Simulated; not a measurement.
# Br_O (0) in a 72-atom cell of SiO2 (P3_121), part 2 of 2

Aim: the structure, spin and electronic states of Br_O in SiO2 (P3_121) with charge 0. The model is a cell of 72 host atoms with 1 O taken out and 1 Br put in.

Plane-wave PAW DFT, r2SCAN; relaxation and single points of a defect supercell.

So far: The structure; Geometry, r2SCAN.

### 2. Geometry, r2SCAN (continued)

Level of this step: plane-wave PAW DFT, r2SCAN; relaxation of all atoms of a defect supercell; PAW set soft_1.

The steps of the relaxation:

| step | energy less that of the first step (eV) | largest force component (eV/Å) |
| --- | --- | --- |
| 1 | 0.0000 | 28.0650 |
| 2 | -11.6948 | 8.7571 |
| 3 | -15.4287 | 3.5778 |
| 4 | -16.7816 | 2.0553 |
| 5 | -17.6184 | 3.1098 |
| 6 | -18.1883 | 1.9726 |
| 7 | -18.2947 | 2.4657 |
| 8 | -18.8183 | 1.1240 |
| 9 | -19.0654 | 1.3787 |
| 10 | -19.1831 | 0.6698 |
| 11 | -19.3087 | 0.6518 |
| 12 | -19.3548 | 0.7258 |
| 13 | -19.3853 | 0.0673 |
| 14 | -19.3871 | 0.0458 |
| 15 | -19.3874 | 0.0145 |

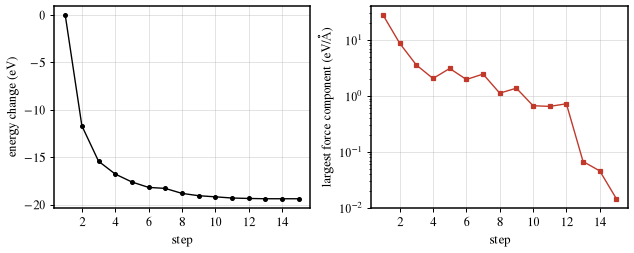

Energy and largest force along the relaxation.

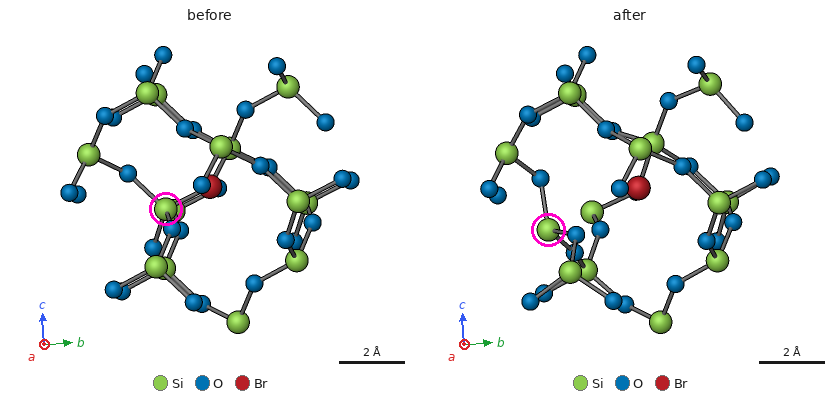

Before and after: the atoms that start within 5 Å of the centre. Si10, which moves most, is ringed if it is among them. Bonds to atoms that aren't drawn are left out.

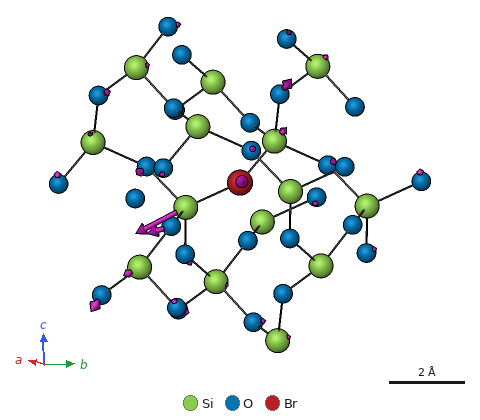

Displacements in the relaxation from the typed sites near the centre, scaled, the mean shift taken out; the longest in the cell stands for 1.31 Å. Bonds to atoms that aren't drawn are left out.

The atoms that moved most (Å, from the sites as typed, ahead of the random displacement, the mean shift of all atoms taken out):

| atom | dx | dy | dz | length |
| --- | --- | --- | --- | --- |
| Si10 | 0.199 | -1.170 | -0.550 | 1.308 |
| Br14 | 0.538 | 0.304 | -0.030 | 0.618 |
| O9 | 0.076 | -0.484 | -0.128 | 0.506 |
| O8 | 0.294 | -0.092 | -0.335 | 0.455 |
| O35 | -0.278 | 0.112 | 0.300 | 0.424 |
| O23 | -0.239 | 0.028 | -0.263 | 0.356 |
| O16 | -0.113 | -0.230 | -0.105 | 0.277 |
| Si38 | 0.176 | -0.164 | -0.124 | 0.270 |

The largest force component ends at 0.0145 eV/Å, within the tolerance of 0.02 eV/Å. The energy fell by 19.39 eV, counted from the randomly displaced start.

Neighbours of Br14 at the end:

| atom | distance (Å) |
| --- | --- |
| Si30 | 2.152 |
| O9 | 2.821 |
| O35 | 2.973 |
| O34 | 3.011 |
| O4 | 3.041 |
| O16 | 3.070 |
| Si10 | 3.090 |
| O70 | 3.100 |
| O58 | 3.115 |

Among the bonds that opened: Si10–Br14 1.61 to 3.09 Å.

### 3. Single point on the relaxed structure

Defect states can disperse in a cell of this size, so the energy is taken again at a 2×2×2 shifted mesh, on the relaxed structure. This run also reports how far each state near the gap is spread, and the spin density at the nuclei.

The sampling is now a 2×2×2 shifted mesh.

q0_M1.point/input.yaml reads:

```yaml
crystal:
  checkpoint: "../q0_M1.relax.run"
  host: checkpoint
basis:
  ecutwfc: 500
  xc_grid: 2
hamiltonian:
  xc: r2scan
  pseudopotentials: { kind: paw, paw: { folder: soft_1 } }
kpoints:
  mp_grid: { grid: [2, 2, 2], shift: [0.5, 0.5, 0.5] }
magnetization:
  spin_polarized: true
  initial_magnetization: 1
  spin_locking: { lock_magnetization: hard }
scf:
  occupations: { method: fermi_dirac, width: 0.01 }
  max_iter: 80
output:
  forces: true
  eigenvalues: true
  charged_corrections:
    epsilon: [2.49, 2.49, 2.52]
    static_epsilon: [4.64, 4.64, 4.86]
    defect_position: [0.293394, 0.427913, 0.558959]
  eigenstates: { localisation: true }
  populations: true
  efg: {}
checkpoint:
  read: "../q0_M1.relax.run"
  write: "../q0_M1.point.run"
  compress: false
  write_wavefunctions: false
  write_every: 100000
```

On the command line:

```console
> dft run input.yaml --threads 4 --pin off --max-ram 7536MiB --backend cpu --events-out ev --progress --plain --runs-dir out
```

Numbers of over 12 decimals in the logs are rounded to 6 here.

Output:

```text
[...]
crystal.checkpoint: the structure is that of <dir>, a `relax` run, at its step 15: its result, under r2scan at a charge of 0 e; 72 atoms read, 0 with a starting moment; crystal.structure_sha256 for this input is
[...]
Crystal: 72 atoms, lattice volume = 908.797 Å³
Basis set: ecut = 500 eV, 23025 PW (Γ), exchange–correlation on 144×144×160 points (8 copies of the dense FFT grid, shifted against one another)
Bands: 265, of which v1, the nominal top of the filled ones, is band 193 counted from 1 (192 counted from 0)
Symmetry: 1 space group operations
[...]
k-points: 4 of 8 (time reversal used)
[...]
Stability of the state it starts from, as read at its close in the collinear treatment: not read, because the mixer in use, unlike msr1, does not test its closes by its own steps (another_mixer); its run was given moments
Starting moments: Σ|m| = 1 μB on 72 of 72 sites; this step starts from the density that it was given
[...]
SCF iter   6: F=-44942.311737 eV  HF=-44942.311737 eV  |F-HF|=3.57e-10  |Δ(HF+E_count)|=   8.10e-9  Δρ=9.74e-7 (↑9.26e-7 ↓9.74e-7)  dr2=2.95e-8  dr2_τ=2.75e-10  dr2_m=2.47e-10  M=1.000 μB ∫|m|=1.066 μB  ethr=2.32e-11  ⟨swp⟩=4.4  Hψ=5925  notcnv=0
SCF 1 converged in 6 iterations: F = -44942.311737 eV  dr2 = 2.95e-8
[...]
this state was not tested for a lower state beside it, because the mixer in use, unlike msr1, does not test its closes by its own steps (another_mixer; see scf.mixing.algorithm and scf.lower_state_search)
SCF converged after 6 iterations
Magnetization: 1.0000 μB (193.0000 up, 192.0000 down)
Absolute magnetization: 1.0700 μB (∫|ρ↑−ρ↓|, with the PAW one-centre terms)
[...]
Per-site moments (μB) at R_I (Å): [(1.7191779764792177e-5, 0.663842), (0.00122604, 0.657452), (-0.000304087, 0.661524), [... 69 left out ...]
Free energy (F): -44942.311737 eV
[...]
Internal energy: -44942.311737 eV  (E = F + TS)
E sigma→0 (E₀):  -44942.311737 eV
Fermi energy:    6.687284 (↑ 7.357925, ↓ 5.572342) eV
[...]
--- Forces (eV/Å), atoms counted from 1 ---
  atom   1  Si    -0.00028925    -0.00575987     0.00393569
  atom   2  Si    -0.00144761    -0.00506281    -0.00253061
  [... 1 atom left out ...]
  atom   4  O      0.00836590    -0.00138166     0.00725566
  [... 4 atoms left out ...]
  atom   9  O     -0.00203176    -0.00408459    -0.00052063
  atom  10  Si    -0.00646502     0.00248751     0.00295470
  [... 3 atoms left out ...]
  atom  14  Br    -0.01807259     0.01373984     0.00491006
  atom  15  O      0.00428628     0.01269129    -0.00831368
  atom  16  O     -0.00157130     0.00171510    -0.00395271
  [... 9 atoms left out ...]
  atom  26  O      0.00621069     0.00040785     0.00160529
  [... 3 atoms left out ...]
  atom  30  Si     0.00044154    -0.00736716     0.00595826
  [... 3 atoms left out ...]
  atom  34  O     -0.00095292     0.00010645    -0.00615565
  atom  35  O      0.00848758    -0.00086365    -0.00025310
  [... 37 atoms left out ...]
  max |Σ_I F_I| component: 1.80e-3 eV/Å
--- PAW observables at the nuclei: V_zz in 10²¹ V/m², potentials from the cell's mean, atoms counted from 1 ---
  [... 6 lines on atoms farther from the defect left out ...]
  atom   4  O  V_zz =    +9.445003   η = 0.0939   by run symmetry: allowed
            electrostatic potential = -619.756651 V   contact ρ = 2152.276511 e/Å³   contact ρ_s (e/Å³): all electrons +0.831095, valence +0.902622
  [... 8 lines on atoms farther from the defect left out ...]
  atom   9  O  V_zz =    +7.606257   η = 0.4805   by run symmetry: allowed
[...]
atom  10  Si V_zz =    -0.894039   η = 0.9850   by run symmetry: allowed
[...]
atom  14  Br V_zz =   +41.155013   η = 0.0838   by run symmetry: allowed
[...]
atom  15  O  V_zz =    +9.081785   η = 0.1981   by run symmetry: allowed
[...]
atom  16  O  V_zz =    +7.384371   η = 0.5951   by run symmetry: allowed
[...]
atom  26  O  V_zz =    +9.232042   η = 0.1737   by run symmetry: allowed
[...]
atom  30  Si V_zz =    +2.132044   η = 0.4747   by run symmetry: allowed
[...]
atom  34  O  V_zz =    +8.857759   η = 0.2742   by run symmetry: allowed
[...]
atom  35  O  V_zz =    +8.740923   η = 0.3848   by run symmetry: allowed
[...]
--- Band table (eV; the first three rows and the last of 8) ---
[...]
[... further k-points left out ...]
--- Löwdin populations: 72 sites ---
  site symbol       q [e]    m [muB]
     0     Si      2.1982     0.0002
     1     Si      2.2028     0.0082
  [... 1 atom left out ...]
     3      O      6.7735     0.0517
  [... 4 atoms left out ...]
     8      O      6.7815     0.0615
     9     Si      2.6514     0.6940
  [... 3 atoms left out ...]
    13     Br      7.0953     0.0006
    14      O      6.7783     0.0001
    15      O      6.7673     0.0569
  [... 9 atoms left out ...]
    25      O      6.7896     0.0001
  [... 3 atoms left out ...]
    29     Si      2.4311     0.0014
  [... 3 atoms left out ...]
    33      O      6.7829     0.0001
    34      O      6.7903     0.0001
  [... 37 atoms left out ...]
  spilling = 0.013685 (of n_electrons = 385.000000)
```

Wall time 4.7 min (4 threads of Arm Neoverse V1, shared host); peak memory 6.1 GiB; 18 min of CPU time.

In the SCF lines HF is the Harris–Foulkes energy and dr2 the Hartree energy of the density residual, in eV; the loop may stop once dr2 is under the threshold and the program's other checks hold. Hψ counts applications of the Hamiltonian.

Under r2SCAN at a 2×2×2 shifted mesh the largest force component on this structure is 0.02 eV/Å.

From eigenstates.tsv, first k-point; energies on the run's zero. The participation number counts the atoms that a state is spread over, of 72; bands count from 0.

| spin | band | energy (eV) | occupation | participation | largest share on | share |
| --- | --- | --- | --- | --- | --- | --- |
| down | 186 | 2.082 | 1.00 | 37.6 | O9 | 0.05 |
| down | 187 | 2.105 | 1.00 | 38.6 | O51 | 0.05 |
| down | 188 | 2.141 | 1.00 | 31.2 | O40 | 0.07 |
| down | 189 | 2.176 | 1.00 | 23.6 | O9 | 0.10 |
| down | 190 | 3.035 | 1.00 | 2.1 | Br14 | 0.68 |
| down | 191 | 3.122 | 1.00 | 2.1 | Br14 | 0.69 |
| down | 192 | 8.065 | 0.00 | 4.0 | Si10 | 0.48 |
| down | 193 | 9.779 | 0.00 | 62.5 | O67 | 0.03 |
| down | 194 | 10.384 | 0.00 | 58.0 | O69 | 0.03 |
| down | 195 | 10.472 | 0.00 | 52.3 | O13 | 0.05 |
| down | 196 | 10.766 | 0.00 | 52.9 | O61 | 0.04 |
| up | 187 | 2.094 | 1.00 | 38.1 | O18 | 0.06 |
| up | 188 | 2.130 | 1.00 | 32.3 | O43 | 0.07 |
| up | 189 | 2.152 | 1.00 | 31.4 | O8 | 0.07 |
| up | 190 | 3.002 | 1.00 | 2.1 | Br14 | 0.68 |
| up | 191 | 3.107 | 1.00 | 2.0 | Br14 | 0.69 |
| up | 192 | 5.358 | 1.00 | 3.4 | Si10 | 0.52 |
| up | 193 | 9.736 | 0.00 | 63.9 | O67 | 0.02 |
| up | 194 | 10.346 | 0.00 | 59.8 | Si10 | 0.03 |
| up | 195 | 10.430 | 0.00 | 53.7 | O13 | 0.04 |
| up | 196 | 10.707 | 0.00 | 54.1 | O61 | 0.04 |
| up | 197 | 10.925 | 0.00 | 27.8 | Si30 | 0.11 |

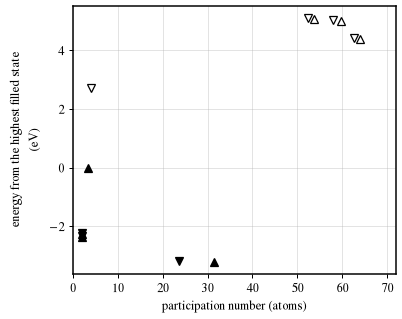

States next to the filling edge at the first k-point: energy against spread. Filled marks are occupied, open marks empty; triangles up and down are the spins.

Under r2SCAN at the first k-point of a 2×2×2 shifted mesh, the highest filled state is spin up, spread over 3 of 72 atoms, and the lowest empty one, 2.71 eV above it, is spin down, spread over 4 of 72 atoms.

Valence electrons by atom (Löwdin), nearest atoms first, with the excess over far atoms of the same element, which can also hold differences between inequivalent host sites (the log counts sites from 0):

| atom | distance from the centre (Å) | electrons | excess |
| --- | --- | --- | --- |
| Br14 | 0.62 | 7.095 | - |
| Si30 | 1.87 | 2.431 | 0.228 |
| O15 | 2.68 | 6.778 | -0.012 |
| O4 | 2.70 | 6.773 | -0.017 |
| O34 | 2.76 | 6.783 | -0.008 |
| O16 | 2.80 | 6.767 | -0.023 |
| Si10 | 2.90 | 2.651 | 0.448 |
| O35 | 2.97 | 6.790 | 0.000 |

The largest moments in the atoms' spheres: Si10 0.10, O9 0.06, O16 0.05, O4 0.05, O24 0.02, O63 0.02 μB.

Isotropic hyperfine couplings from the contact spin densities (Fermi contact term with core polarisation, no dipolar part), the largest:

| atom | isotope | distance from the centre (Å) | contact spin density (e/Å³) | A (MHz) |
| --- | --- | --- | --- | --- |
| Si10 | 29Si | 2.90 | 8.87 | -1168.8 |
| O4 | 17O | 2.70 | 0.831 | -74.7 |
| O9 | 17O | 2.98 | 0.442 | -39.7 |
| O16 | 17O | 2.80 | 0.423 | -38.0 |
| O63 | 17O | 5.51 | 0.368 | -33.1 |
| Br14 | 79Br | 0.62 | 0.142 | 23.6 |
| O24 | 17O | 6.01 | 0.167 | -15.0 |
| O32 | 17O | 4.90 | 0.138 | -12.4 |
| Si2 | 29Si | 3.54 | 0.0624 | -8.2 |
| O8 | 17O | 5.38 | 0.0700 | -6.3 |

### 4. Results

```yaml
charge: 0
total_moment: 1.00 μB, locked in the input
energy_gained_in_the_first_finished_relaxation_of_this_state_as_set_up: 19.39 eV, from the randomly displaced start
largest_displacement_from_the_ideal_sites: 1.31 Å
neighbours_of_br14: Si 2.15, O 2.82, O 2.97, O 3.01, O 3.04, O 3.07, Si 3.09, O 3.10, O 3.12 Å
move_of_br14_off_its_site: 0.62 Å
highest_filled_state_at_the_first_k_point: spin up, spread over 3 of 72 atoms
lowest_empty_state_at_the_first_k_point: 2.71 eV above it, spin down, spread over 4 of 72 atoms
largest_contact_hyperfine_coupling: -1169 MHz (29Si, Si10)
```

**Reading.** At charge 0 the cell relaxes by 19.39 eV from its start (a figure that depends in part on that start) in its first finished relaxation; after the last one (r2SCAN) atoms stand up to 1.31 Å from the ideal sites; at the first k-point the highest filled state is spread over 3 of 72 atoms and the lowest empty one lies 2.71 eV above it. The energy fell by 19.387 eV from the randomly displaced start; against the sites as typed, Si10 ends farthest off, by 1.31 Å, once the mean shift is taken out. Br14 ends 0.62 Å from where it was put, so the defect's name tells the start alone. What this leaves open: r2SCAN makes the gap too small and tends to spread out bound carriers.

[Logs are printed without paths, hosts, clocks, repeated set-up lines and the standing remarks that a program may print on its own settings, such as how far it seeks lower states.]

[Hosts, paths, dates, database ids (printed as entryN), source tags and the programs' standing remarks are cut or masked in the printed files.]

[A defect's name tells the site on which it was built; relaxed atoms can leave that site.]

[For some hosts the program warned that the k-mesh of the response run may be too coarse for force constants and the static dielectric constant; such warnings are not shown here.]
